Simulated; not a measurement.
# Geometry relaxation of ZrB12 (part 1 of 2)

System: ZrB12.
Method: RKS PBE-D4/def2-SVP.

The geometry: GFN2-xTB start. Figures and captions count atoms from 1; the log counts them from 0 in places.

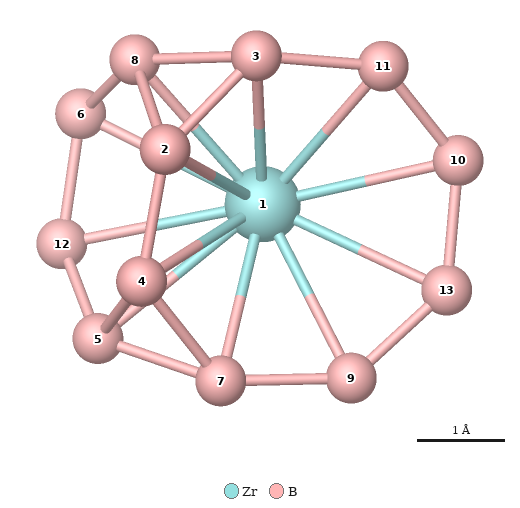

The structure as given in the input (ball-and-stick view, seen at a tilt; atoms are numbered from 1 in the order of the input). Sticks mark near contacts.

Input
```yaml
crystal:
  periodic: [false, false, false]
  atoms:
    - {symbol: Zr, position_ang: [-0.645580, -0.181530, -0.550970]}
    - {symbol: B, position_ang: [1.327850, -0.504280, 0.948720]}
    - {symbol: B, position_ang: [0.203760, -1.538460, 1.291840]}
    - {symbol: B, position_ang: [1.444800, 0.908740, 0.262020]}
    - {symbol: B, position_ang: [1.263650, 1.243070, -1.320730]}
    - {symbol: B, position_ang: [1.043680, -1.485050, -1.628200]}
    - {symbol: B, position_ang: [0.289400, 1.981340, -0.229060]}
    - {symbol: B, position_ang: [1.045960, -1.801420, -0.134170]}
    - {symbol: B, position_ang: [-1.173770, 2.045010, 0.221220]}
    - {symbol: B, position_ang: [-2.370870, -0.337460, 1.119260]}
    - {symbol: B, position_ang: [-1.324290, -1.372680, 1.491900]}
    - {symbol: B, position_ang: [1.184880, -0.058080, -2.144810]}
    - {symbol: B, position_ang: [-2.289480, 1.100800, 0.672970]}
basis:
  gaussian: {orbitals: def2-SVP}
hamiltonian: {xc: pbe, dispersion: d4}
scf: {lower_state_search: "off"}
output: {orbitals: {seedname: orbitals}}
relax: {f_tol: 0.03, max_steps: 70}
```

Launch command:
```bash
dft run in.yaml --threads 4 --pin off --events-out ev --progress --plain --max-ram 6963MiB
```

Log
```
Functional definition: PBE
  name "PBE"
  cite "Perdew, Burke & Ernzerhof, Phys. Rev. Lett. 77, 3865 (1996) doi:10.1103/PhysRevLett.77.3865"
  parent pbe
  parameter kappa = 0.804
  parameter beta = 0.06672455060314922
  exchange = pbe_x(kappa = kappa, mu = beta*pi^2/3)
  correlation = pbe_c(beta = beta)
these checks for a lower state are left out or cut short: stability, starts, cluster_reference, orbital_swaps, neighbouring_geometries, increment
2126 factors; their error is unknown
mean field evaluation 1: about -9342.3221 eV, gradient 8.5e1 eV
mean field evaluation 2: about -9160.7473 eV, gradient 2.4e2 eV
mean field evaluation 4: about -9352.9224 eV, gradient 6.7e1 eV
mean field evaluation 8: about -9367.0720 eV, gradient 1.9e1 eV
mean field evaluation 16: about -9368.2010 eV, gradient 1.5e-1 eV
mean field evaluation 32: about -9368.2011 eV, gradient 1.3e-4 eV
mean field -9368.20106167 eV, -344.2750390216 hartree, gradient 4.6e-6 eV, S^2 0.000000; 0 other end points of the search recorded, 0 dependent functions left out
the calculation of the forces begins
reference -9368.20111094 eV, -344.2750408322 hartree; 36, 36 occupied and 163, 163 virtual orbitals, 2126 factors
relax step   1: F+E_penalty+E_count = -9368.89823739 eV  Δ(F+E_penalty+E_count) = +0.000e0 eV  max|allowed force component| = 2.432e0 eV/Å  Δτ_max = 0.0000 Å  (33 SCF iters, accepted)
these checks for a lower state are left out or cut short: stability, starts, cluster_reference, orbital_swaps, neighbouring_geometries, increment
2126 factors; their error is unknown
mean field -9369.08480206 eV, -344.3075158819 hartree, gradient 2.8e-6 eV, S^2 0.000000; 0 other end points of the search recorded, 0 dependent functions left out
[... from here on the field's lines of each further geometry are left out, up to the last ...]
relax step   2: F+E_penalty+E_count = -9369.77589960 eV  Δ(F+E_penalty+E_count) = -8.777e-1 eV  max|allowed force component| = 9.736e-1 eV/Å  Δτ_max = 0.1977 Å  (31 SCF iters, accepted)
relax step   3: F+E_penalty+E_count = -9370.13760193 eV  Δ(F+E_penalty+E_count) = -3.617e-1 eV  max|allowed force component| = 8.821e-1 eV/Å  Δτ_max = 0.1774 Å  (31 SCF iters, accepted)
relax step   4: F+E_penalty+E_count = -9370.42203167 eV  Δ(F+E_penalty+E_count) = -2.844e-1 eV  max|allowed force component| = 1.427e0 eV/Å  Δτ_max = 0.1950 Å  (30 SCF iters, accepted)
relax step   5: F+E_penalty+E_count = -9370.77731879 eV  Δ(F+E_penalty+E_count) = -3.553e-1 eV  max|allowed force component| = 1.428e0 eV/Å  Δτ_max = 0.1844 Å  (30 SCF iters, accepted)
relax step   6: F+E_penalty+E_count = -9371.04322755 eV  Δ(F+E_penalty+E_count) = -2.659e-1 eV  max|allowed force component| = 1.462e0 eV/Å  Δτ_max = 0.1947 Å  (30 SCF iters, accepted)
relax step   7: F+E_penalty+E_count = -9371.15849695 eV  Δ(F+E_penalty+E_count) = -1.153e-1 eV  max|allowed force component| = 5.164e-1 eV/Å  Δτ_max = 0.0946 Å  (28 SCF iters, accepted)
relax step   8: F+E_penalty+E_count = -9371.21898610 eV  Δ(F+E_penalty+E_count) = -6.049e-2 eV  max|allowed force component| = 4.347e-1 eV/Å  Δτ_max = 0.1259 Å  (31 SCF iters, accepted)
relax step   9: F+E_penalty+E_count = -9371.25086626 eV  Δ(F+E_penalty+E_count) = -3.188e-2 eV  max|allowed force component| = 2.710e-1 eV/Å  Δτ_max = 0.0499 Å  (25 SCF iters, accepted)
relax step  10: F+E_penalty+E_count = -9371.28555163 eV  Δ(F+E_penalty+E_count) = -3.469e-2 eV  max|allowed force component| = 3.085e-1 eV/Å  Δτ_max = 0.0876 Å  (31 SCF iters, accepted)
relax step  11: F+E_penalty+E_count = -9371.31478290 eV  Δ(F+E_penalty+E_count) = -2.923e-2 eV  max|allowed force component| = 2.427e-1 eV/Å  Δτ_max = 0.0608 Å  (34 SCF iters, accepted)
relax step  12: F+E_penalty+E_count = -9371.33577507 eV  Δ(F+E_penalty+E_count) = -2.099e-2 eV  max|allowed force component| = 3.232e-1 eV/Å  Δτ_max = 0.0991 Å  (30 SCF iters, accepted)
relax step  13: F+E_penalty+E_count = -9371.34714572 eV  Δ(F+E_penalty+E_count) = -1.137e-2 eV  max|allowed force component| = 3.239e-1 eV/Å  Δτ_max = 0.0216 Å  (25 SCF iters, accepted)
relax step  14: F+E_penalty+E_count = -9371.39448007 eV  Δ(F+E_penalty+E_count) = -4.733e-2 eV  max|allowed force component| = 8.130e-1 eV/Å  Δτ_max = 0.1595 Å  (30 SCF iters, accepted)
relax step  15: F+E_penalty+E_count = -9371.42661413 eV  Δ(F+E_penalty+E_count) = -3.213e-2 eV  max|allowed force component| = 6.364e-1 eV/Å  Δτ_max = 0.1345 Å  (29 SCF iters, accepted)
relax step  16: F+E_penalty+E_count = -9371.47553175 eV  Δ(F+E_penalty+E_count) = -4.892e-2 eV  max|allowed force component| = 4.490e-1 eV/Å  Δτ_max = 0.0784 Å  (28 SCF iters, accepted)
relax step  17: F+E_penalty+E_count = -9371.48817223 eV  Δ(F+E_penalty+E_count) = -1.264e-2 eV  max|allowed force component| = 2.033e-1 eV/Å  Δτ_max = 0.0352 Å  (26 SCF iters, accepted)
relax step  18: F+E_penalty+E_count = -9371.49393701 eV  Δ(F+E_penalty+E_count) = -5.765e-3 eV  max|allowed force component| = 5.776e-2 eV/Å  Δτ_max = 0.0206 Å  (26 SCF iters, accepted)
relax step  19: F+E_penalty+E_count = -9371.49481664 eV  Δ(F+E_penalty+E_count) = -8.796e-4 eV  max|allowed force component| = 4.140e-2 eV/Å  Δτ_max = 0.0108 Å  (27 SCF iters, accepted)
the calculation of the forces begins
reference -9370.78534209 eV, -344.3700095752 hartree; 36, 36 occupied and 163, 163 virtual orbitals, 2126 factors
relax step  20: F+E_penalty+E_count = -9371.49533519 eV  Δ(F+E_penalty+E_count) = -5.185e-4 eV  max|allowed force component| = 3.098e-2 eV/Å  Δτ_max = 0.0055 Å  (27 SCF iters, accepted)
these checks for a lower state are left out or cut short: stability, starts, cluster_reference, orbital_swaps, neighbouring_geometries, increment
2126 factors; their error is unknown
mean field evaluation 192: about -9370.7856 eV, gradient 1.6e-6 eV
mean field -9370.78559456 eV, -344.3700188534 hartree, gradient 1.6e-6 eV, S^2 0.000000; 0 other end points of the search recorded, 0 dependent functions left out
the calculation of the forces begins
reference -9370.78564374 eV, -344.3700206607 hartree; 36, 36 occupied and 163, 163 virtual orbitals, 2126 factors
relax step  21: F+E_penalty+E_count = -9371.49601878 eV  Δ(F+E_penalty+E_count) = -6.836e-4 eV  max|allowed force component| = 2.733e-2 eV/Å  Δτ_max = 0.0137 Å  (26 SCF iters, accepted)
```

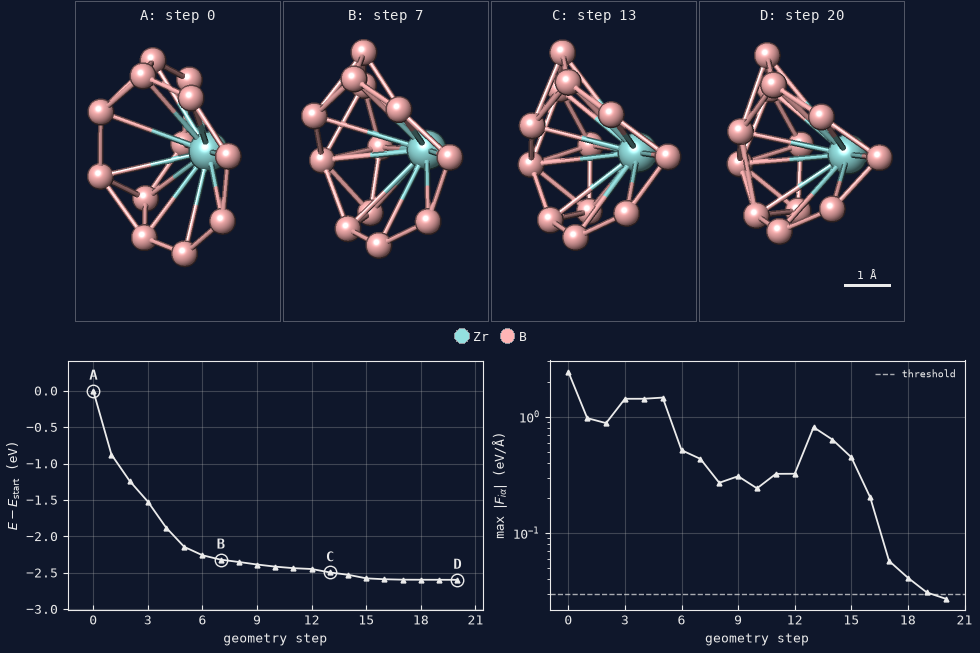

Frames of the relaxation (ball-and-stick view, seen at an oblique angle) above the curves, on which the letters mark them (the first geometry is step 0 here and step 1 in the log).

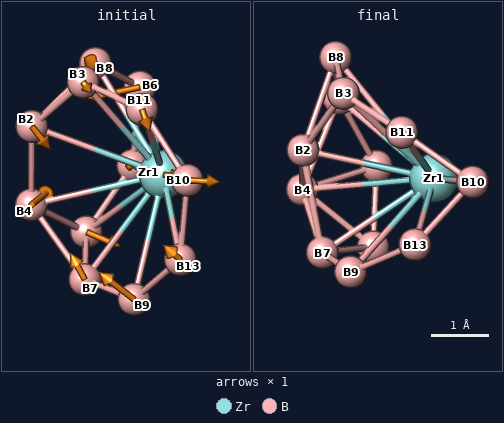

Before (left) and after (right) the relaxation, at one scale (ball-and-stick view, seen at an oblique angle). The orange arrows give the displacements, at true length. Over 20 geometry steps the energy falls by 2.598 eV. The largest force component goes from 2.4 to 0.027 eV/Å. The atom that moves furthest after the best rigid fit is B4 (1.01 Å). Largest moves by element: B 1.01 Å, Zr 0.34 Å. Distances before and after: B4–B6 3.076 → 1.756 Å, B2–B7 2.940 → 1.885 Å, B4–B12 2.607 → 1.675 Å, B2–B6 2.772 → 1.981 Å. New bonds form: B2–B6 (2.77 → 1.98 Å), B2–B7 (2.94 → 1.88 Å), B4–B12 (2.61 → 1.67 Å), B4–B6 (3.08 → 1.76 Å). Among the angles that change: B2–B4–B7 131.3° → 68.8°, B11–B10–B13 133.3° → 81.4°, B4–B5–B12 110.6° → 62.4°. (Atoms are counted from 1 in the order of the input.)

```
Total energy: -9371.49606796 eV, -344.3961282693 hartree
Atom 0 at    -0.876138    -0.180762    -0.804523 Å, force    -0.000028     0.003325     0.007600 eV/Å
Atom 1 at     1.038354    -0.162352     0.617705 Å, force    -0.010921     0.018861     0.007611 eV/Å
Atom 2 at    -0.012778    -1.383219     1.268536 Å, force    -0.004778    -0.003578    -0.014194 eV/Å
Atom 3 at     1.769530     0.618848    -0.661584 Å, force     0.012830    -0.001795    -0.004024 eV/Å
Atom 4 at     0.706111     1.354648    -1.678737 Å, force     0.005204    -0.002864    -0.001085 eV/Å
Atom 5 at     1.667830    -1.098612    -1.010633 Å, force     0.007373    -0.025394    -0.008997 eV/Å
Atom 6 at     0.567108     1.559434     0.013533 Å, force    -0.007908     0.002722     0.005056 eV/Å
Atom 7 at     1.054410    -1.887732     0.234370 Å, force     0.001774     0.014249    -0.002948 eV/Å
Atom 8 at    -0.742740     1.695935     0.884592 Å, force     0.007001    -0.009782    -0.002979 eV/Å
Atom 9 at    -2.852377    -0.417394     0.794246 Å, force     0.004401     0.000953    -0.013937 eV/Å
Atom 10 at    -1.567829    -0.996201     1.443906 Å, force    -0.004900     0.001729     0.027334 eV/Å
Atom 11 at     1.353820    -0.015147    -2.155053 Å, force    -0.005459     0.007560    -0.001106 eV/Å
Atom 12 at    -2.105311     0.912553     1.053632 Å, force    -0.004589    -0.005986     0.001669 eV/Å
Dipole moment:     0.070949     0.070765    -0.738225 e Å
Checks for a lower state left out: stability, starts, cluster_reference, orbital_swaps, neighbouring_geometries, increment
```

Trajectory as extended XYZ (Å, eV, eV/Å), 21 frames, from step=1 to step=21
```
13
Properties=species:S:1:pos:R:3:forces:R:3 step=1 energy=-9368.89824
Zr   -0.6456   -0.1815   -0.5510   -2.4319  -0.0135  -1.6050
B     1.3278   -0.5043    0.9487    0.8658   0.4682   1.5629
B     0.2038   -1.5385    1.2918    1.1711  -0.5923  -0.2054
B     1.4448    0.9087    0.2620    1.2078  -0.1834   1.6096
B     1.2636    1.2431   -1.3207   -0.9993   1.4523  -1.4928
B     1.0437   -1.4850   -1.6282    0.8117  -0.8316  -0.9264
B     0.2894    1.9813   -0.2291    1.3725   0.0708  -0.7315
B     1.0460   -1.8014   -0.1342   -0.1522  -1.2572   0.6107
B    -1.1738    2.0450    0.2212   -0.2672   0.8824   0.5093
B    -2.3709   -0.3375    1.1193   -1.2334  -0.7015   0.4784
B    -1.3243   -1.3727    1.4919   -0.2574  -0.4216   0.6576
B     1.1849   -0.0581   -2.1448    1.0221   0.0767  -0.7207
B    -2.2895    1.1008    0.6730   -1.1097   1.0506   0.2532
13
Properties=species:S:1:pos:R:3:forces:R:3 step=2 energy=-9369.77590
Zr   -0.7885   -0.2011   -0.6861    0.4260   0.1558   0.2368
B     1.3554   -0.5029    0.9844    0.1478   0.5590   0.6744
B     0.2058   -1.5371    1.2795    0.3644  -0.3071  -0.5406
B     1.4850    0.8994    0.2426    0.4691  -0.6209   0.4252
B     1.2107    1.2676   -1.3827   -0.9736   0.6414  -0.8098
B     1.1803   -1.5178   -1.6475    0.2297  -0.2917   0.0751
B     0.2907    1.9594   -0.2344    0.3533  -0.1258  -0.6869
B     1.0489   -1.8253   -0.1294   -0.5402  -0.6231  -0.0490
B    -1.1714    2.0654    0.3127   -0.0197  -0.0357   0.2391
B    -2.4426   -0.3276    1.1683   -0.4230  -0.2253  -0.0196
B    -1.3426   -1.3519    1.5182   -0.0926   0.1671   0.1207
B     1.3194   -0.0789   -2.1780    0.3348   0.4298   0.2415
B    -2.3511    1.1509    0.7522   -0.2758   0.2765   0.0929
13
Properties=species:S:1:pos:R:3:forces:R:3 step=3 energy=-9370.13760
Zr   -0.7852   -0.1933   -0.6892    0.3895  -0.0365   0.4526
B     1.3488   -0.4962    1.0001   -0.0653   0.6663  -0.0326
B     0.1837   -1.5423    1.2625    0.2403  -0.1556  -0.3736
B     1.5173    0.8611    0.1427    0.1128  -0.8821  -0.4227
B     1.0922    1.3269   -1.5006   -0.2647  -0.3018  -0.0990
B     1.3191   -1.5319   -1.6189    0.1144   0.2653   0.5730
B     0.2887    1.9534   -0.2627   -0.2951   0.1775  -0.1659
B     1.0159   -1.8831   -0.1154   -0.4771  -0.4107  -0.3871
B    -1.1341    2.0560    0.4487    0.0951  -0.3094  -0.1985
B    -2.5215   -0.3376    1.1415    0.0669   0.0139  -0.0202
B    -1.3751   -1.3147    1.5384   -0.1046   0.4206  -0.2138
B     1.4364   -0.0775   -2.1675   -0.1348   0.6663   0.8623
B    -2.3863    1.1793    0.8203    0.3226  -0.1137   0.0255
13
Properties=species:S:1:pos:R:3:forces:R:3 step=4 energy=-9370.42203
Zr   -0.7790   -0.2020   -0.6702   -0.0175  -0.2247   0.2797
B     1.3244   -0.5037    0.9665    0.0486   0.7107  -0.6099
B     0.1630   -1.5637    1.2442   -0.1903  -0.2316  -0.0777
B     1.5299    0.7718   -0.0191   -0.1662  -0.5367  -1.1224
B     0.9540    1.4029   -1.6102    0.9383  -1.4273   0.3786
B     1.4914   -1.4957   -1.5350   -0.3020   0.4142   1.1275
B     0.2843    1.9598   -0.2852   -0.6569   0.2302   0.5506
B     0.9377   -1.9831   -0.1119    0.0746   0.0762  -0.8227
B    -1.1015    2.0428    0.5256    0.2107  -0.2441  -0.4654
B    -2.5765   -0.3343    1.1377    0.2823   0.1828   0.0569
B    -1.3960   -1.2647    1.5551   -0.0317   0.4555  -0.3044
B     1.5536   -0.0284   -2.0798   -0.6765   1.0323   1.0458
B    -2.3853    1.1984    0.8820    0.4866  -0.4374  -0.0367
13
Properties=species:S:1:pos:R:3:forces:R:3 step=5 energy=-9370.77732
Zr   -0.7913   -0.2247   -0.6627   -0.1605  -0.1406   0.0678
B     1.3169   -0.5067    0.8884    0.0133   0.2762  -0.6004
B     0.1527   -1.5700    1.2362   -0.3946  -0.1137   0.1451
B     1.5641    0.6877   -0.1796   -0.1926  -0.0546  -1.1679
B     0.9083    1.4586   -1.6405    1.0613  -1.4277   0.8320
B     1.5695   -1.4243   -1.4265   -0.5862   0.1912   1.1501
B     0.2956    1.9441   -0.2521   -0.4968   0.0214   0.3912
B     0.8652   -2.0497   -0.1128    0.5811   0.4870  -0.7661
B    -1.0902    2.0177    0.5366    0.2288  -0.1104  -0.3850
B    -2.6029   -0.3387    1.1476    0.2168   0.1954   0.0152
B    -1.3899   -1.2037    1.5818    0.0760   0.2411  -0.2512
B     1.5790    0.0314   -1.9845   -0.6167   0.8320   0.5128
B    -2.3770    1.1785    0.8680    0.2702  -0.3974   0.0562
13
Properties=species:S:1:pos:R:3:forces:R:3 step=6 energy=-9371.04323
Zr   -0.8159   -0.2512   -0.6777    0.1629   0.0935   0.0761
B     1.3082   -0.4793    0.8075   -0.1329  -0.0209  -0.2809
B     0.1360   -1.5356    1.2500   -0.0993   0.0310   0.0113
B     1.6253    0.6124   -0.3483   -0.1046   0.1055   0.7761
B     0.9355    1.4873   -1.6085    0.1234  -0.3728   0.5503
B     1.5525   -1.3424   -1.3156   -0.1733   0.2533   0.5927
B     0.3225    1.8904   -0.1868    0.0877  -0.0757  -0.1139
B     0.8715   -2.0463   -0.0696    0.2005   0.1647  -0.0826
B    -1.0717    1.9726    0.5344    0.0019  -0.0118   0.0278
B    -2.6275   -0.3520    1.1235   -0.1347  -0.0895  -0.0147
B    -1.4011   -1.1713    1.5691    0.1318   0.0909  -0.0070
B     1.5232    0.0717   -1.9438   -0.1531  -0.1239  -1.4616
B    -2.3585    1.1438    0.8659    0.0898  -0.0442  -0.0736
```

The PBE-D4/def2-SVP relaxation behind this (13 atoms in its input) took 79 s on 4 threads of Arm Neoverse V1. The host was shared with other jobs. The program was a development build.
